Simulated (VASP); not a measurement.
# The crystal structure of LaCoPO

LaCoPO (space group P4/nmm, No. 129), with a = 3.944 Å and c = 8.393 Å. The picture shows the structure after relaxing cell and atoms with r²SCAN in VASP.

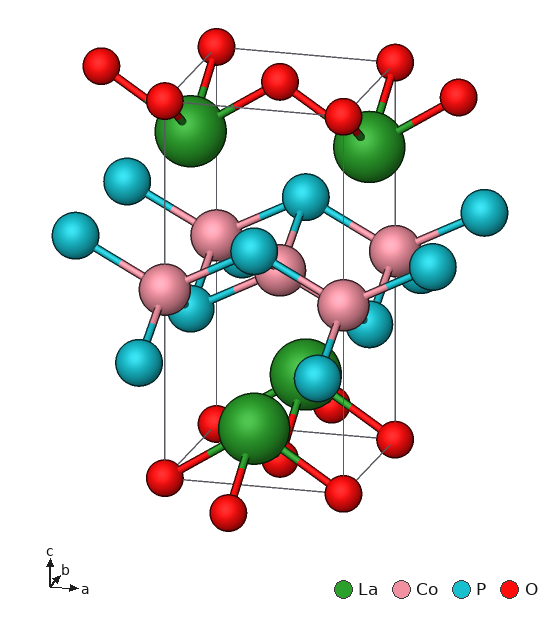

The frame is the conventional cell. Atoms beyond the cell are drawn where they complete the neighbours of those inside.

**How many O atoms surround each La, and how far away?** Four O, 2.35 Å away.

**How many P atoms surround each Co, and how far away?** Four P, 2.22 Å away.

The run (VASP, cell relaxation, r2SCAN, spin-polarised, LaCoPO, 8 atoms, k-mesh 8×8×4, cutoff 520 eV) took 13 min on 8 MPI ranks of AMD EPYC 9R45 (Zen 5), shared host.
